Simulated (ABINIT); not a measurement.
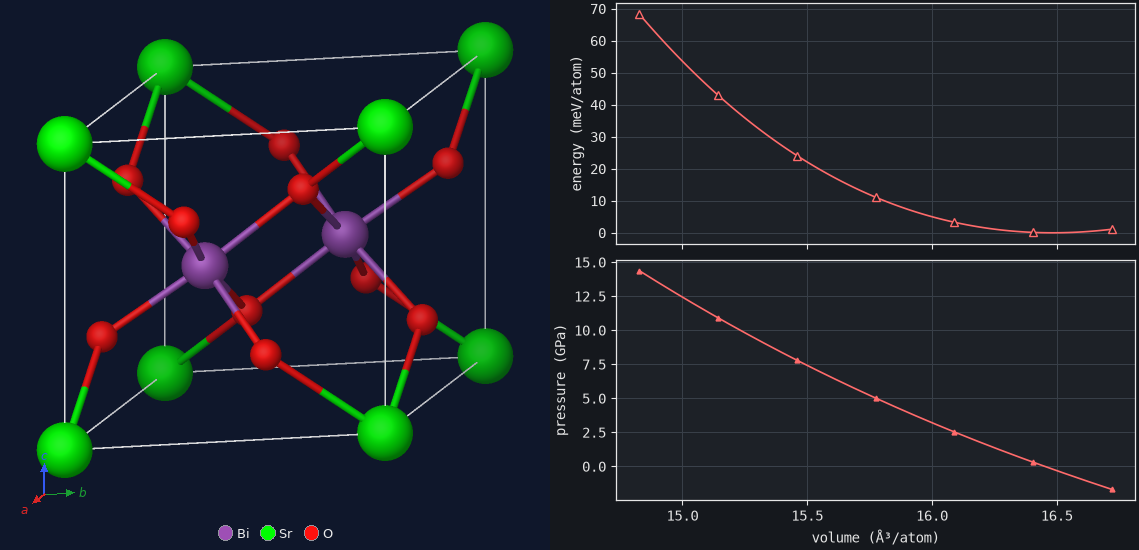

The plot gives the computed energy and pressure against volume for SrBi₂O₆, space group P-31m (No. 162). The conventional cell is drawn beside the plot.

Cell as given: a = 5.541 Å, b = 5.541 Å, c = 5.340 Å, α = 90.00°, β = 90.00°, γ = 120.00°; 9 atoms.

Computed with ABINIT 10.8.3: plane-wave DFT, no spin polarisation; energies at scaled volumes of the given cell, shape and fractions fixed, counted from the fit's minimum, third-order Birch-Murnaghan fit. Level: PBE.

k mesh 6×6×5; occupations Fermi–Dirac; smearing width 0.05 eV; potentials JTH PAW PBE v2.0; wave cutoff 625.9 eV; program settings ecut fine grid 1224.51 eV.

What equilibrium volume and bulk modulus follow from the curve?

Answer. A third-order Birch–Murnaghan fit gives V0 = 16.48 Å³/atom, B0 = 107 GPa and B′ = 4.8.

What does the pressure do across the range?

Answer. It falls from 14.37 GPa at volume 14.83 Å³/atom to −1.69 GPa at 16.72 Å³/atom, and changes sign near 16.45 Å³/atom.

Limits of the calculation: pressures at fixed basis lie under the slope of the energies; spin-orbit coupling left out, heavy elements; shape and atomic fractions are frozen while scaling, which makes layered, chain and framework solids too stiff.

Timing: the PBE equation of state behind this (9 atoms in its input) took 17 min of wall time on 4 MPI ranks of Arm Neoverse V2. The command was `mpirun --bind-to none -np 4 abinit run.abi > log 2>&1`. The host was shared with other jobs.
